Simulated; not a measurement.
# GeSb4Te7: relaxing cell and atoms

The task, for GeSb4Te7: one run (relaxing cell and atoms).

Program: an electronic-structure code. Level of theory: DFT PBEsol, scalar-relativistic, plane waves, PAW. These are calculated values, not measurements.

**What was measured.**

The ambient phase is trigonal, $P\bar{3}m1$. Powder X-ray diffraction at room temperature on pulverised flux-grown crystals, with a composition very close to 1:4:7, gives $a = 4.23$ Å and $c = 23.82$ Å in the hexagonal cell [1]. Thermal expansion makes these lengths larger than static ones by a few tenths of a per cent. Ge and Sb are known to mix on the cation sites in this compound, so an ordered cell is an idealisation.

A heat-capacity fit with electronic, $T^3$ and $T^5$ terms yields a Sommerfeld coefficient of 2.43 mJ/(mol K$^2$) and a Debye temperature of 187.5 K [1]. The crystal is naturally doped and metallic, so the former should be compared at a matching carrier density; the latter tests the low-frequency acoustic phonons, not the whole spectrum.

Raman modes lie at 106 cm$^{-1}$ ($E_g$) and 121 cm$^{-1}$ ($A_{1g}$) at about 3.3 GPa [1], and call for a cell compressed to that pressure.

Resistance measurements on compression show superconductivity emerging near 11 GPa, together with a jump in room-temperature resistance that suggests a possible phase transition out of the ambient phase [1]. This pressure is a tentative marker on compression, not an equilibrium pressure to be matched by enthalpy differences.

Sources

[1] "Multiple superconducting phases driven by pressure in the topological insulator GeSb4Te7" (2023, arXiv:2311.14472)

Compared below:

From “Multiple superconducting phases driven by pressure in the topological insulator GeSb4Te7”, 2023, arxiv:2311.14472, for a bulk crystal of GeSb4Te7 at 300 K: lattice constant a 4.23 Å; lattice constant c 23.82 Å.

The runs below are set against these values where they give the same quantity.

## (1) The structure to begin with

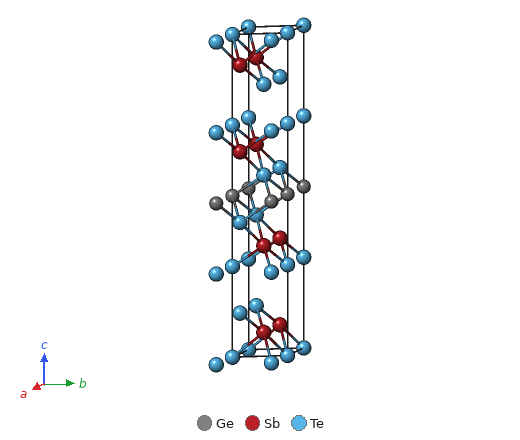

Start, viewed slightly off an axis; germanium grey, antimony red, tellurium blue. 2×1×1 cells are drawn. Atoms on the faces are drawn again on the opposite ones.

As a file:

```cif
data_structure
_symmetry_space_group_name_H-M 'P-3m1'
_symmetry_Int_Tables_number 164
_cell_length_a 4.2893
_cell_length_b 4.2893
_cell_length_c 24.6378
_cell_angle_alpha 90.000
_cell_angle_beta 90.000
_cell_angle_gamma 120.000
_cell_volume 392.56
loop_
_atom_site_label
_atom_site_type_symbol
_atom_site_symmetry_multiplicity
_atom_site_Wyckoff_symbol
_atom_site_fract_x
_atom_site_fract_y
_atom_site_fract_z
_atom_site_occupancy
Ge1 Ge 1 b 0.00000 0.00000 0.50000 1
Sb1 Sb 2 d 0.66667 0.33333 0.91890 1
Sb2 Sb 2 d 0.33333 0.66667 0.34975 1
Te1 Te 2 d 0.33333 0.66667 0.84973 1
Te2 Te 2 c 0.00000 0.00000 0.71898 1
Te3 Te 2 d 0.66667 0.33333 0.43139 1
Te4 Te 1 a 0.00000 0.00000 0.00000 1
```

## (2) Relaxing cell and atoms: GeSb4Te7, no spin

input.yaml

```yaml
crystal:
  lattice:
    - [4.2893002584, 0.0, 0.0]
    - [-2.1446501292, 3.7146429882, 0.0]
    - [0.0, 0.0, 24.63777845]
  atoms:
    - { symbol: Ge, position: [0.0, 0.0, 0.5] }
    - { symbol: Sb, position: [0.66666667, 0.33333333, 0.91889862] }
    - { symbol: Sb, position: [0.33333333, 0.66666667, 0.3497515] }
    - { symbol: Sb, position: [0.33333333, 0.66666667, 0.08110138] }
    - { symbol: Sb, position: [0.66666667, 0.33333333, 0.6502485] }
    - { symbol: Te, position: [0.33333333, 0.66666667, 0.84973187] }
    - { symbol: Te, position: [0.66666667, 0.33333333, 0.15026813] }
    - { symbol: Te, position: [0.0, 0.0, 0.71897829] }
    - { symbol: Te, position: [0.66666667, 0.33333333, 0.4313943] }
    - { symbol: Te, position: [0.33333333, 0.66666667, 0.5686057] }
    - { symbol: Te, position: [0.0, 0.0, 0.0] }
    - { symbol: Te, position: [0.0, 0.0, 0.28102171] }
scf:
  occupations: { method: gaussian, width: 0.03 }
output:
  forces: true
  stress: true
  eigenvalues: true
hamiltonian:
  xc: pbesol
kpoints:
  mp_grid: { grid: [10, 10, 2] }
relax:
  f_tol: 0.003
  max_steps: 60
  cell: { stress_tol: 0.03 }
```

Command:

```sh
> dft run input.yaml --threads 8 --pin off --max-ram 16384MiB --backend cpu --events-out ev --progress --plain --runs-dir out
```

Output:

```text
Warning: RAYON_NUM_THREADS=8 ignored (pool sized by the plan → 8); use --threads N
Engine: dft, aarch64-unknown-linux-gnu
Pseudopotentials: kind: paw
Pseudopotential: Ge, paw, valence charge 14, recommended cutoff 420 eV (normal), Ge.paw
Pseudopotential: Sb, paw, valence charge 15, recommended cutoff 420 eV (normal), Sb.paw
Pseudopotential: Te, paw, valence charge 16, recommended cutoff 420 eV (normal), Te.paw
Functional definition: PBEsol
  exchange = pbesol_x
  correlation = pbesol_c
Crystal: 12 atoms, lattice volume = 392.559 Å³
Basis set: ecut = 420 eV, 7661 PW (Γ), exchange–correlation on 60×60×360 points (8 copies of the dense FFT grid, shifted against one another)
Bands: 112, of which v1, the nominal top of the filled ones, is band 93 counted from 1 (92 counted from 0)
Symmetry: 12 space group operations
Space group: P-3m1 (ITA 164), of the structure as read, at distance tolerance 7.3e-5 Å
k-points: 28 of 200
Non-local potential: Ge, projectors of the file, l = 0: 2, l = 1: 2, l = 2: 3, l = 3: 1
Non-local potential: Sb, projectors of the file, l = 0: 2, l = 1: 2, l = 2: 2, l = 3: 2
Non-local potential: Te, projectors of the file, l = 0: 2, l = 1: 2, l = 2: 2, l = 3: 2
PAW form: soft (Blöchl's): semilocal exchange-correlation on the pseudo side does not see the compensation charge
PAW frozen core: Ge, regenerated for the run's functional, and the local potential with it (the file was generated under x = pbe(κ = 0.804, μ = 0.2195149727645171), c = pbe(β = 0.06672455060314922))
PAW frozen core: Sb, regenerated for the run's functional, and the local potential with it (the file was generated under x = pbe(κ = 0.804, μ = 0.2195149727645171), c = pbe(β = 0.06672455060314922))
PAW frozen core: Te, regenerated for the run's functional, and the local potential with it (the file was generated under x = pbe(κ = 0.804, μ = 0.2195149727645171), c = pbe(β = 0.06672455060314922))
PAW one-centre angular grid: Ge, 590 points (default); XC on 64 Gauss nodes
PAW one-centre angular grid: Sb, 590 points (default); XC on 64 Gauss nodes
PAW one-centre angular grid: Te, 590 points (default); XC on 64 Gauss nodes
Initial density: superposition of atomic densities (neutral atoms: chi_scale 0, normalization atom), corrected by the library's trained network
Initial wavefunctions: pseudopotential atomic-orbital guess
Functional: x = pbesol(κ = 0.804, μ = 0.12345679012345678), c = pbesol(β = 0.046)
SCF iter   1: F=—  HF=-78197.708968 eV  |F-HF|=—  |Δ(HF+E_count)|=         —  Δρ=2.10e-3  dr2=3.78e-2  ethr=1.77e-3  ⟨swp⟩=6.3  Hψ=11809  notcnv=0  defer=55
preconditioner: auto → Resta (q_TF=auto, 2.409 Å⁻¹)  ε∞=4.5  [insulator: Δε(μ)=0.353 eV  Ē_g=8.178 eV  σ=0.030 eV  W_gap=1.00  n_scr=96 (ndim 8)  ℏωp=15.2 eV  f_vac=0.029  D(μ)=0.00/eV (n_scr^D=0)  ε∞_Penn≈4.5]
SCF iter   2: F=—  HF=-78197.696980 eV  |F-HF|=—  |Δ(HF+E_count)|=   1.20e-2  Δρ=1.29e-3  dr2=3.35e-2  ethr=2.03e-5  ⟨swp⟩=2.2  Hψ=4664  notcnv=0  defer=330
SCF iter   3: F=—  HF=-78197.695811 eV  |F-HF|=—  |Δ(HF+E_count)|=   1.17e-3  Δρ=7.39e-4  dr2=1.92e-2  ethr=1.80e-5  ⟨swp⟩=2.0  Hψ=3351  notcnv=0  defer=330
SCF iter   4: F=—  HF=-78197.694951 eV  |F-HF|=—  |Δ(HF+E_count)|=   8.60e-4  Δρ=2.38e-4  dr2=4.29e-4  ethr=1.03e-5  ⟨swp⟩=2.0  Hψ=2965  notcnv=0  defer=330
SCF iter   5: F=—  HF=-78197.694995 eV  |F-HF|=—  |Δ(HF+E_count)|=   4.39e-5  Δρ=1.30e-4  dr2=1.57e-4  ethr=2.31e-7  ⟨swp⟩=2.0  Hψ=3284  notcnv=0  defer=330
SCF iter   6: F=—  HF=-78197.695019 eV  |F-HF|=—  |Δ(HF+E_count)|=   2.44e-5  Δρ=4.99e-5  dr2=2.53e-5  ethr=8.46e-8  ⟨swp⟩=2.0  Hψ=3321  notcnv=0  defer=330
SCF iter   7: F=—  HF=-78197.694818 eV  |F-HF|=—  |Δ(HF+E_count)|=   2.02e-4  Δρ=1.92e-5  dr2=1.88e-6  ethr=1.36e-8  ⟨swp⟩=2.1  Hψ=3808  notcnv=0  defer=341
SCF iter   8: F=—  HF=-78197.694819 eV  |F-HF|=—  |Δ(HF+E_count)|=   1.50e-6  Δρ=5.97e-6  dr2=1.37e-7  ethr=1.01e-9  ⟨swp⟩=2.9  Hψ=4956  notcnv=0  defer=341
SCF iter   9: F=-78197.694819 eV  HF=-78197.694819 eV  |F-HF|=4.79e-9  |Δ(HF+E_count)|=   2.83e-8  Δρ=1.94e-6  dr2=1.99e-8  ethr=5.38e-11  ⟨swp⟩=11.9  Hψ=16257  notcnv=0
SCF 1 converged in 9 iterations: F = -78197.694819 eV  dr2 = 1.99e-8
relax step   1: F+E_penalty+E_count = -78197.69481908 eV  Δ(F+E_penalty+E_count) = +0.000e0 eV  max|allowed force component| = 4.484e-2 eV/Å  Δτ_max = 0.0000 Å  P = -1.609 GPa  Ω = 392.559 Å³  (9 SCF iters, dr2 threshold 1.00e-7 eV, accepted)
[... from here on, the SCF cycles and remarks between the steps are left out ...]
relax step   2: F+E_penalty+E_count = -78197.79697291 eV  Δ(F+E_penalty+E_count) = -1.022e-1 eV  max|allowed force component| = 1.026e-1 eV/Å  Δτ_max = 0.1951 Å  P = +1.191 GPa  Ω = 359.747 Å³  energy of the carried Pulay correction = +6.023e-3 eV  (7 SCF iters, dr2 threshold 1.20e-6 eV, accepted)
relax step   3: F+E_penalty+E_count = -78197.84217472 eV  Δ(F+E_penalty+E_count) = -4.520e-2 eV  max|allowed force component| = 7.262e-2 eV/Å  Δτ_max = 0.0285 Å  P = +0.135 GPa  Ω = 368.518 Å³  energy of the carried Pulay correction = +4.362e-3 eV  (7 SCF iters, dr2 threshold 1.20e-6 eV, accepted)
relax step   4: F+E_penalty+E_count = -78197.85242768 eV  Δ(F+E_penalty+E_count) = -1.025e-2 eV  max|allowed force component| = 3.800e-2 eV/Å  Δτ_max = 0.0659 Å  P = +0.081 GPa  Ω = 366.294 Å³  energy of the carried Pulay correction = +4.780e-3 eV  (6 SCF iters, dr2 threshold 3.30e-7 eV, accepted)
relax step   5: F+E_penalty+E_count = -78197.85300578 eV  Δ(F+E_penalty+E_count) = -5.781e-4 eV  max|allowed force component| = 5.183e-3 eV/Å  Δτ_max = 0.0108 Å  P = +0.005 GPa  Ω = 366.287 Å³  energy of the carried Pulay correction = +4.781e-3 eV  (6 SCF iters, dr2 threshold 9.03e-8 eV, accepted)
relax step   6: F+E_penalty+E_count = -78197.85299525 eV  Δ(F+E_penalty+E_count) = +1.053e-5 eV  max|allowed force component| = 6.743e-4 eV/Å  Δτ_max = 0.0015 Å  P = -0.005 GPa  Ω = 366.393 Å³  energy of the carried Pulay correction = +4.761e-3 eV  (6 SCF iters, dr2 threshold 1.68e-9 eV, accepted)
relax step   7: F+E_penalty+E_count = -78197.84834117 eV  Δ(F+E_penalty+E_count) = +4.654e-3 eV  max|allowed force component| = 5.748e-4 eV/Å  Δτ_max = 0.0000 Å  P = -0.006 GPa  Ω = 366.393 Å³  stress off target by 1.21e-2 GPa  SCF on the basis re-selected at this cell (its energy is not comparable with the rows above)  (7 SCF iters)
basis re-selected at this cell: Δ(F+E_penalty+E_count) = +4.654e-3 eV, ΔP = -0.001 GPa vs the last step (what re-selecting the basis moved, of the pressure what is left beyond the Pulay correction that the steps carried, after the strain that the cell walked since its last selection, with what the two solves' SCF thresholds leave and, on support functions, any second-order correction that the steps lacked; it is no measure of the basis error at this ecutwfc). The dense FFT grid was sized anew with the basis: this SCF ran on 30×30×160 points, the steps before it on 30×30×180, so part of this shift can come from that change (see relax.cell in the input reference). This SCF's stress stands 1.21e-2 GPa from its target on what of the cell is left free (relax.cell.stress_tol is 3.00e-2 GPa) and its largest allowed force component is 5.75e-4 eV/Å (relax.f_tol is 3.00e-3 eV/Å): within both
SCF converged after 7 iterations
Free energy (F): -78197.848341 eV
Harris-Foulkes:  -78197.848341 eV  (|F-HF|=1.46e-11)
Internal energy: -78197.848250 eV  (E = F + TS)
E sigma→0 (E₀):  -78197.848296 eV
Entropy (-TS):   -0.000091 eV (-0.008 meV/atom)
Fermi energy:    9.794428 eV
--- Per-component energies (eV) ---
  E_band       = -2598.739645
  E_kinetic    = 2203.565025
  E_local      = -17698.038355  (includes V_loc(G=0)·N_el)
  E_nonlocal   = -287.069820
  E_hartree    = 9647.477731
  E_xc         = -1489.776633
  E_vxc        = -1181.465501  (∫ρ·V_xc dr)
  E_paw        = -52059.410726  (= ΣΔE_a)
  E_vpaw       = -4930.685407  (= ΣTr[D̂ρ^β])
  E_aug_tail   = -0.000955  (compensation charges beyond the density's cutoff)
  E_ewald      = -18519.463588
  E_core_change = 4.869071  (= ΣΔE_core)
  E_smearing   = -0.000091  (= −TS)
  E_closure    = -0.000000  (closes the sum)
  Σ components = -78197.848341   (vs F -78197.848341, Δ=0.00e0)
--- Forces (eV/Å), atoms counted from 1 ---
  atom   1  Ge     0.00000000     0.00000000     0.00000000
  atom   2  Sb     0.00000000     0.00000000    -0.00038534
  atom   3  Sb     0.00000000     0.00000000    -0.00017081
  atom   4  Sb    -0.00000000    -0.00000000     0.00038534
  atom   5  Sb    -0.00000000    -0.00000000     0.00017081
  atom   6  Te     0.00000000     0.00000000     0.00042802
  atom   7  Te    -0.00000000    -0.00000000    -0.00042802
  atom   8  Te    -0.00000000    -0.00000000    -0.00057484
  atom   9  Te     0.00000000     0.00000000     0.00054579
  atom  10  Te    -0.00000000    -0.00000000    -0.00054579
  atom  11  Te    -0.00000000     0.00000000     0.00000000
  atom  12  Te     0.00000000     0.00000000     0.00057484
  max |Σ_I F_I| component: 4.63e-18 eV/Å
--- Stress (GPa, compression-positive) ---
       -0.002578       0.000000      -0.000000
        0.000000      -0.002578       0.000000
        0.000000       0.000000      -0.012079
  P = ⅓ Tr σ = -0.0057 GPa (-0.057 kbar)
--- Band table (eV; the first three rows and the last of 28) ---
  k-point 0: bands = ["-27.4013", "-27.4013", "-27.4013", "-27.4013", "-27.3976", "-27.3976", "-27.3969", "-27.3969", "-27.3969", "-27.3969", "-27.3810", "-27.3810", "-27.3810", "-27.3810", "-27.3796", "-27.3796", "-27.3782", "-27.3782", "-27.3782", "-27.3782", "-27.2503", "-27.2429", "-27.2429", "-27.2383", "-27.2380", "-27.2369", "-27.2369", "-27.2360", "-27.2360", "-27.2226", "-27.2226", "-27.2224", "-27.2224", "-27.2123", "-27.2123", "-19.9281", "-19.9281", "-19.9281", "-19.9281", "-19.9270", "-19.9270", "-19.9247", "-19.9247", "-19.9247", "-19.9247", "-19.9233", "-19.9233", "-19.9227", "-19.9224", "-19.9224", "-19.9222", "-19.9196", "-19.9196", "-19.9192", "-19.9192", "-15.2424", "-15.2424", "-15.2371", "-15.2352", "-15.2352", "-3.7773", "-3.6139", "-3.5098", "-3.0396", "-2.7446", "-1.9564", "-1.9180", "0.7016", "0.7127", "1.8260", "2.4357", "3.5663", "6.4868", "7.1583", "7.4988", "7.4988", "7.5642", "7.5642", "7.5869", "7.6042", "7.6042", "7.7809", "7.7809", "7.9765", "7.9765", "8.2630", "8.2630", "8.3533", "8.3533", "8.3852", "8.4399", "9.3228", "9.5647", "10.0167", "10.0167", "10.0705", "10.0705", "10.1367", "10.1437", "10.7451", "10.7451", "10.8175", "11.2592", "11.2592", "11.3638", "11.9782", "12.0624", "12.0624", "13.9497", "14.3182", "14.5196", "14.7611"]
[... 3 lines left out ...]
--- Relaxed structure (6 steps of the walk, 6 accepted, 1 SCFs on fresh bases) ---
  F+E_penalty+E_count = -78197.84834117 eV   max|allowed force component| = 5.748e-4 eV/Å   (the final SCF, on the basis selected at the relaxed cell)
  cell:  # Å, volume = 366.3932 Å³
    - [4.254715375749883, 5.684381272673031e-33, -1.888405287575461e-17]
    - [-2.1273576878749414, 3.684691601271651, 9.442026437877336e-18]
    - [-1.0847016598613716e-16, 2.004627703255828e-31, 23.37091572299143]
  atoms:
    - { symbol: Ge, position: [-1.5407439555097887e-33, 5.904794138760233e-35, 0.5] }
    - { symbol: Sb, position: [0.6666666666666667, 0.3333333333333333, 0.9159783180277553] }
    - { symbol: Sb, position: [0.3333333333333333, 0.6666666666666666, 0.34431476756209156] }
    - { symbol: Sb, position: [0.3333333333333333, 0.6666666666666666, 0.08402168197224497] }
    - { symbol: Sb, position: [0.6666666666666667, 0.3333333333333333, 0.6556852324379083] }
    - { symbol: Te, position: [0.3333333333333333, 0.6666666666666666, 0.84267549026717] }
    - { symbol: Te, position: [0.6666666666666667, 0.3333333333333333, 0.15732450973282988] }
    - { symbol: Te, position: [4.17162231235944e-18, 3.6537713975696056e-33, 0.7287905921727649] }
    - { symbol: Te, position: [0.6666666666666667, 0.3333333333333333, 0.42917779336506395] }
    - { symbol: Te, position: [0.3333333333333333, 0.6666666666666666, 0.5708222066349361] }
    - { symbol: Te, position: [8.112353852014765e-35, -1.6562227462376985e-34, 5.830752482244573e-20] }
    - { symbol: Te, position: [-4.171622312359446e-18, -3.431981568942988e-33, 0.2712094078272352] }
```

Run time: 1.8 min. Hardware: 8 threads of Arm Neoverse V1, shared host; peak memory 2.5 GiB.

Step by step:

```csv
step,E - E(step 1) (eV/cell),largest force component (eV/Å),pressure (GPa),volume (Å³)
1,0.0000,0.0448,-1.61,392.56
2,-0.1022,0.1026,1.19,359.75
3,-0.1474,0.0726,0.13,368.52
4,-0.1576,0.0380,0.08,366.29
5,-0.1582,0.0052,0.01,366.29
6,-0.1582,0.0007,0.00,366.39
7,-0.1535,0.0006,-0.01,366.39
```

Step 1 is the start. Step 7 repeats the geometry before it on a plane-wave basis chosen anew for that cell, so its energy need not be comparable with the rows above.

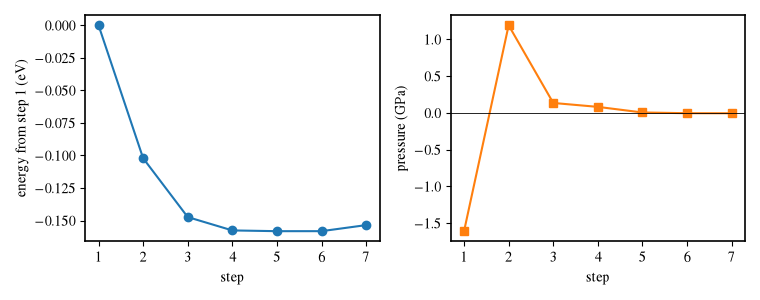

Energy and pressure along the relaxation.

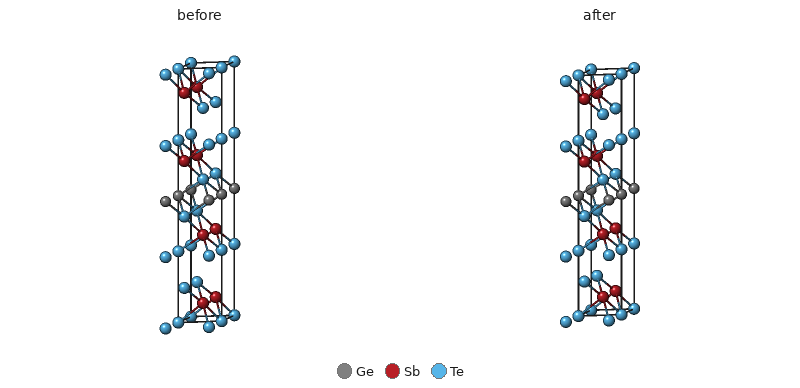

The structure before (left) and after (right) the relaxation, drawn at the same scale.

|  | before | after | change |
| --- | --- | --- | --- |
| a (Å) | 4.289 | 4.255 | -0.8 % |
| b (Å) | 4.289 | 4.255 | -0.8 % |
| c (Å) | 24.638 | 23.371 | -5.1 % |
| volume (Å³/atom) | 32.71 | 30.53 | -6.7 % |
| shortest distance (Å) | 2.998 | 2.962 | -1.2 % |
| space group (0.01 Å) | P-3m1 | P-3m1 | same |

Forces and stress were held to the start's 12 operations: a distortion of lower symmetry was not tested.

## (3) Results

| step | volume (Å³/atom) | pressure (GPa) | energy (eV) | gap on the mesh (eV) | time |
| --- | --- | --- | --- | --- | --- |
| 2 | 30.53 | 0.0 | -78197.848 | 0.05 | 1.8 min |

| quantity | value |
| --- | --- |
| relaxed cell, step 2 | a = 4.255 Å, b = 4.255 Å, c = 23.371 Å, α = 90.00°, β = 90.00°, γ = 120.00° |

In words: Against the measured lattice constant a of GeSb4Te7, 4.23 Å (300 K; “Multiple superconducting phases driven by pressure in the topological insulator GeSb4Te7”, 2023, arxiv:2311.14472), the calculated 4.255 Å is off by +0.6 %. A measured lattice constant c of GeSb4Te7 is 23.82 Å (300 K; “Multiple superconducting phases driven by pressure in the topological insulator GeSb4Te7”, 2023, arxiv:2311.14472); the calculated 23.371 Å misses it by -1.9 %. That is the cell relaxed with PBEsol, without thermal expansion or zero-point motion. Spin-orbit coupling is left out, which matters for the bands of Sb, Te.
